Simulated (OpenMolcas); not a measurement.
# Run report: At⁵⁺, multiconfigurational calculation

System: At⁵⁺.
Method: state-averaged MS-RASPT2, IPEA shift 0.25, imaginary shift 0.1 hartree, closed shells 5d correlated, active space 2 electrons in the shells 6s 6p 6d; RAS3 6d with at most 2 electrons, basis ANO-RCC, DKH2 scalar Hamiltonian, spin-orbit coupling by RASSI with atomic mean-field integrals (OpenMolcas).

**Input file**
```
&GATEWAY
Coord
1

At 0.0 0.0 0.0
Basis=ANO-RCC
Group=XYZ
NoMove
AngMom=0.0 0.0 0.0
AMFI
&SEWARD
&RASSCF
FileOrb=start.orb
Symmetry=1
Spin=3
nActEl=2 0 0
Inactive=20 19
Ras2=1 3
CIRoot=3 3 1
SDav=3
CIMx=300
Iter=120 100
PrWF=0.3
OrbListing=Nothing
MaxOrb=0
Atom
>>> COPY $Project.JobIph JOBPRE
&RASSCF
FileOrb=start.orb
Symmetry=1
Spin=3
nActEl=2 0 2
Inactive=20 19
Ras2=1 3
Ras3=5 0
CIRoot=3 3 1
SDav=18
CIMx=300
Iter=120 100
PrWF=0.3
OrbListing=Nothing
MaxOrb=0
Thrs=2.0e-7 1.0e-1 5.0e-4
Atom
>>> COPY $Project.JobIph JOB001
&RASSCF
FileOrb=start.orb
Symmetry=1
Spin=1
nActEl=2 0 2
Inactive=20 19
Ras2=1 3
Ras3=5 0
CIRoot=7 7 1
SDav=27
CIMx=300
Iter=120 100
PrWF=0.3
OrbListing=Nothing
MaxOrb=0
Thrs=2.0e-7 1.0e-1 5.0e-4
Atom
>>> COPY $Project.JobIph JOB002
&RASSCF
FileOrb=start.orb
Symmetry=2
Spin=3
nActEl=2 0 2
Inactive=20 19
Ras2=1 3
Ras3=5 0
CIRoot=3 3 1
SDav=18
CIMx=300
Iter=120 100
PrWF=0.3
OrbListing=Nothing
MaxOrb=0
Thrs=2.0e-7 1.0e-1 5.0e-4
Atom
>>> COPY $Project.JobIph JOB003
&RASSCF
FileOrb=start.orb
Symmetry=2
Spin=1
nActEl=2 0 2
Inactive=20 19
Ras2=1 3
Ras3=5 0
CIRoot=3 3 1
SDav=18
CIMx=300
Iter=120 100
PrWF=0.3
OrbListing=Nothing
MaxOrb=0
Thrs=2.0e-7 1.0e-1 5.0e-4
Atom
>>> COPY $Project.JobIph JOB004
&RASSI
NrOfJobIphs=4 3 7 3 3
1 2 3
1 2 3 4 5 6 7
1 2 3
1 2 3
IphNames
JOB001
JOB002
JOB003
JOB004
EJob
SpinOrbit
DIPRint=1.0
SOCoupling=1000.0
Subsets=2
MEES
Property=10
'ANGMOM' 1 'ANGMOM' 2 'ANGMOM' 3 'MLTPL  1' 1 'MLTPL  1' 2 'MLTPL  1' 3
'AMFI' 1 'AMFI' 2 'AMFI' 3 'MLTPL  2' 6
SOProperty=3
'ANGMOM' 1 'ANGMOM' 2 'ANGMOM' 3
>>> COPY JOB001 $Project.JobIph
&CASPT2
Multistate=3 1 2 3
Frozen=15 19
IPEA=0.25
Imaginary=0.1
MaxIter=60
WThr=0.0 0.3 0.05
PrWF=0.5
NoMix
>>> COPY JOB002 $Project.JobIph
&CASPT2
Multistate=7 1 2 3 4 5 6 7
Frozen=15 19
IPEA=0.25
Imaginary=0.1
MaxIter=60
WThr=0.0 0.3 0.05
PrWF=0.5
NoMix
>>> COPY JOB003 $Project.JobIph
&CASPT2
Multistate=3 1 2 3
Frozen=15 19
IPEA=0.25
Imaginary=0.1
MaxIter=60
WThr=0.0 0.3 0.05
PrWF=0.5
NoMix
>>> COPY JOB004 $Project.JobIph
&CASPT2
Multistate=3 1 2 3
Frozen=15 19
IPEA=0.25
Imaginary=0.1
MaxIter=60
WThr=0.0 0.3 0.05
PrWF=0.5
NoMix
```

The file start.orb holds starting orbitals from an earlier step. A driver script formed the levels outside the program, from RASSI's spin-orbit matrix and the CASPT2 energies (for multi-state variants, the effective Hamiltonian), averaged over the components of each term or state. The log and the time are those of the CASPT2 step.

Command:
```bash
OMP_NUM_THREADS=1 MOLCAS_MEM=2252 MOLCAS_PROJECT=a pymolcas a.inp > a.log  # once for each step of the input, in one work folder
```

**Log (extracts)**
```
--- CASPT2 ---
Orbital specifications:
      -----------------------

      Symmetry species                           1   2
                                                ag  au
      Frozen orbitals                           15  19
      Inactive orbitals                          5   0
      Active orbitals                            6   3
      Secondary orbitals                        66  50
      Deleted orbitals                           0   0
      Number of basis functions                 92  72
Type of calculation                        MS-CASPT2
      Fock operator                              state-specific
      IPEA shift                                 0.25
      Real shift                                 0.00
      Imaginary shift                            0.10
      The input orbitals will be transformed to quasi-canonical
Reference energy:      -22839.2321613930
      E2 (Non-variational):      -0.4180027158
      Shift correction:          -0.0001167855
      E2 (Variational):          -0.4181195013
      Total energy:          -22839.6502808944
      Residual norm:              0.0000001956
      Reference weight:           0.94272
      Contributions to the CASPT2 correlation energy
      Active & Virtual Only:         -0.0011913741
      One Inactive Excited:          -0.1029989719
      Two Inactive Excited:          -0.3138123698
Reference energy:      -22839.2321613924
      E2 (Non-variational):      -0.4180027165
      Shift correction:          -0.0001167855
      E2 (Variational):          -0.4181195021
      Total energy:          -22839.6502808944
      Residual norm:              0.0000001956
      Reference weight:           0.94272
      Contributions to the CASPT2 correlation energy
      Active & Virtual Only:         -0.0011913740
      One Inactive Excited:          -0.1029989728
      Two Inactive Excited:          -0.3138123698
::    CASPT2 Root  1     Total energy: -22839.65028089
::    CASPT2 Root  2     Total energy: -22839.65028089
::    CASPT2 Root  3     Total energy: -22839.65028091
::    MS-CASPT2 Root  1     Total energy: -22839.65028091
::    MS-CASPT2 Root  2     Total energy: -22839.65028089
::    MS-CASPT2 Root  3     Total energy: -22839.65028089
--- CASPT2 ---
Orbital specifications:
      -----------------------

      Symmetry species                           1   2
                                                ag  au
      Frozen orbitals                           15  19
      Inactive orbitals                          5   0
      Active orbitals                            6   3
      Secondary orbitals                        66  50
      Deleted orbitals                           0   0
      Number of basis functions                 92  72
Type of calculation                        MS-CASPT2
      Fock operator                              state-specific
      IPEA shift                                 0.25
      Real shift                                 0.00
      Imaginary shift                            0.10
      The input orbitals will be transformed to quasi-canonical
Reference energy:      -22840.3922711837
      E2 (Non-variational):      -0.4396989016
      Shift correction:          -0.0001001149
      E2 (Variational):          -0.4397990166
      Total energy:          -22840.8320702003
      Residual norm:              0.0000006736
      Reference weight:           0.94325
      Contributions to the CASPT2 correlation energy
      Active & Virtual Only:         -0.0059838732
      One Inactive Excited:          -0.1210303455
      Two Inactive Excited:          -0.3126846829
Reference energy:      -22839.2665546137
      E2 (Non-variational):      -0.3902587802
      Shift correction:          -0.0000958744
      E2 (Variational):          -0.3903546546
      Total energy:          -22839.6569092682
      Residual norm:              0.0000005702
      Reference weight:           0.94973
      Contributions to the CASPT2 correlation energy
      Active & Virtual Only:         -0.0014456021
      One Inactive Excited:          -0.0755632132
      Two Inactive Excited:          -0.3132499649
::    CASPT2 Root  1     Total energy: -22840.83207020
::    CASPT2 Root  2     Total energy: -22839.65690927
::    CASPT2 Root  3     Total energy: -22839.65690935
::    CASPT2 Root  4     Total energy: -22839.65690888
::    CASPT2 Root  5     Total energy: -22839.65690883
::    CASPT2 Root  6     Total energy: -22839.65679768
::    CASPT2 Root  7     Total energy: -22839.53732457
::    MS-CASPT2 Root  1     Total energy: -22840.83474415
::    MS-CASPT2 Root  2     Total energy: -22839.65695164
::    MS-CASPT2 Root  3     Total energy: -22839.65691803
::    MS-CASPT2 Root  4     Total energy: -22839.65690951
::    MS-CASPT2 Root  5     Total energy: -22839.65686673
::    MS-CASPT2 Root  6     Total energy: -22839.65678915
::    MS-CASPT2 Root  7     Total energy: -22839.53464957
--- CASPT2 ---
Orbital specifications:
      -----------------------

      Symmetry species                           1   2
                                                ag  au
      Frozen orbitals                           15  19
      Inactive orbitals                          5   0
      Active orbitals                            6   3
      Secondary orbitals                        66  50
      Deleted orbitals                           0   0
      Number of basis functions                 92  72
Type of calculation                        MS-CASPT2
      Fock operator                              state-specific
      IPEA shift                                 0.25
      Real shift                                 0.00
      Imaginary shift                            0.10
      The input orbitals will be transformed to quasi-canonical
Reference energy:      -22839.8837835508
      E2 (Non-variational):      -0.4039779116
      Shift correction:          -0.0000871979
      E2 (Variational):          -0.4040651095
      Total energy:          -22840.2878486603
      Residual norm:              0.0000007948
      Reference weight:           0.94929
      Contributions to the CASPT2 correlation energy
      Active & Virtual Only:         -0.0009622209
      One Inactive Excited:          -0.0901033256
      Two Inactive Excited:          -0.3129123651
Reference energy:      -22839.8837835508
      E2 (Non-variational):      -0.4039779285
      Shift correction:          -0.0000871979
      E2 (Variational):          -0.4040651264
      Total energy:          -22840.2878486772
      Residual norm:              0.0000007948
      Reference weight:           0.94929
      Contributions to the CASPT2 correlation energy
      Active & Virtual Only:         -0.0009622211
      One Inactive Excited:          -0.0901033422
      Two Inactive Excited:          -0.3129123652
::    CASPT2 Root  1     Total energy: -22840.28784866
::    CASPT2 Root  2     Total energy: -22840.28784868
::    CASPT2 Root  3     Total energy: -22840.28784880
::    MS-CASPT2 Root  1     Total energy: -22840.28784880
::    MS-CASPT2 Root  2     Total energy: -22840.28784868
::    MS-CASPT2 Root  3     Total energy: -22840.28784866
--- CASPT2 ---
Orbital specifications:
      -----------------------

      Symmetry species                           1   2
                                                ag  au
      Frozen orbitals                           15  19
      Inactive orbitals                          5   0
      Active orbitals                            6   3
      Secondary orbitals                        66  50
      Deleted orbitals                           0   0
      Number of basis functions                 92  72
Type of calculation                        MS-CASPT2
      Fock operator                              state-specific
      IPEA shift                                 0.25
      Real shift                                 0.00
      Imaginary shift                            0.10
      The input orbitals will be transformed to quasi-canonical
Reference energy:      -22839.7118835577
      E2 (Non-variational):      -0.4583913444
      Shift correction:          -0.0001474637
      E2 (Variational):          -0.4585388081
      Total energy:          -22840.1704223658
      Residual norm:              0.0000001771
      Reference weight:           0.93394
      Contributions to the CASPT2 correlation energy
      Active & Virtual Only:         -0.0067850984
      One Inactive Excited:          -0.1386956731
      Two Inactive Excited:          -0.3129105729
Reference energy:      -22839.7118835577
      E2 (Non-variational):      -0.4583913125
      Shift correction:          -0.0001474636
      E2 (Variational):          -0.4585387760
      Total energy:          -22840.1704223337
      Residual norm:              0.0000001771
      Reference weight:           0.93394
      Contributions to the CASPT2 correlation energy
      Active & Virtual Only:         -0.0067850970
      One Inactive Excited:          -0.1386956426
      Two Inactive Excited:          -0.3129105729
::    CASPT2 Root  1     Total energy: -22840.17042237
::    CASPT2 Root  2     Total energy: -22840.17042233
::    CASPT2 Root  3     Total energy: -22840.17042090
::    MS-CASPT2 Root  1     Total energy: -22840.17042237
::    MS-CASPT2 Root  2     Total energy: -22840.17042233
::    MS-CASPT2 Root  3     Total energy: -22840.17042090
```

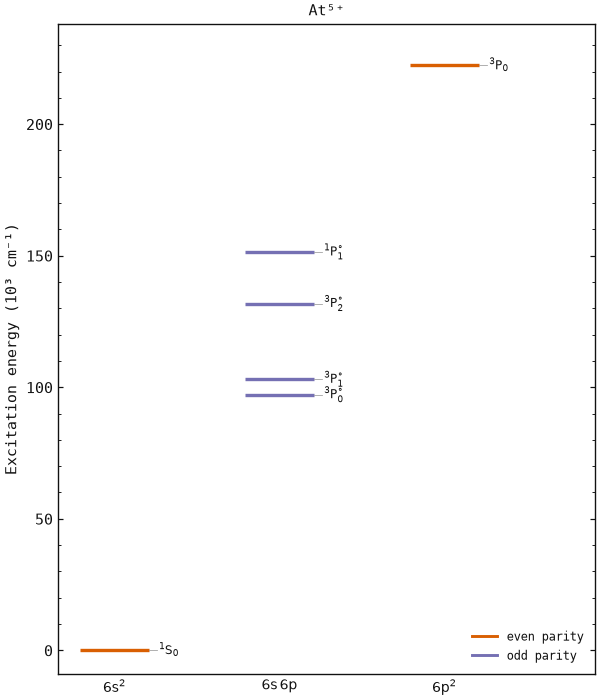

**Figure 1.** Level diagram of At⁵⁺ (astatine, Z = 85). The lowest level is 6s² ¹S₀. The first excited level, 6s 6p ³P°₀, lies at 96,900 cm⁻¹. It is also the lowest level of opposite parity. The leading LS term holds 93 % of a level on average, 100 % of the ground level. Spin-orbit coupling puts the ground level 28.0 cm⁻¹ below the lowest spin-free term.

```tsv
Configuration	Level	E (cm⁻¹)	LS purity (%)
6s²	¹S₀	0	100
6s 6p	³P°₀	96,950	100
6s 6p	³P°₁	103,000	89
6s 6p	³P°₂	131,600	100
6s 6p	¹P°₁	151,300	89
6p²	³P₀	222,300	80
```

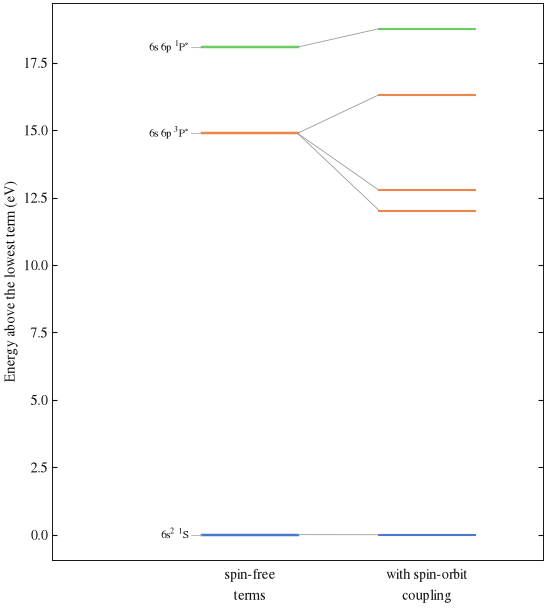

**Figure 2.** Terms of At⁵⁺ without and with spin-orbit coupling; the J values are left off. 6s² ¹S (at 0) gives the one level J = 0; 6s 6p ³P° (at 14.9 eV) splits over 4.30 eV into J = 0, 1, 2 from the bottom up (normal); 6s 6p ¹P° (at 18.1 eV) gives the one level J = 1. The ground level lies 0.00347 eV below the lowest term.

**Key numbers**

| quantity | value |
| --- | --- |
| outcome | converged |
| lowest level | 6s² ¹S₀ |
| first excited level | 6s 6p ³P°₀, 96,947 cm⁻¹ |
| energy of the lowest spin-free term | −22840.83474 hartree |
| energy of the lowest spin-orbit level | −22840.83487 hartree |
| CASPT2 correlation energy | −0.4425 hartree |
| largest spread among components of a term | 35.9 cm⁻¹ |
| lowest reference weight | 0.930 |
| hardware | 1 thread of Arm Neoverse V2, 24 GiB of memory available, shared host |
| wall time | 34 s |

**Notes**

Caveats: extra active shells serve correlation only, their own levels not computed; spin-orbit splittings of 6p ions too small; only configurations of the active space are included.
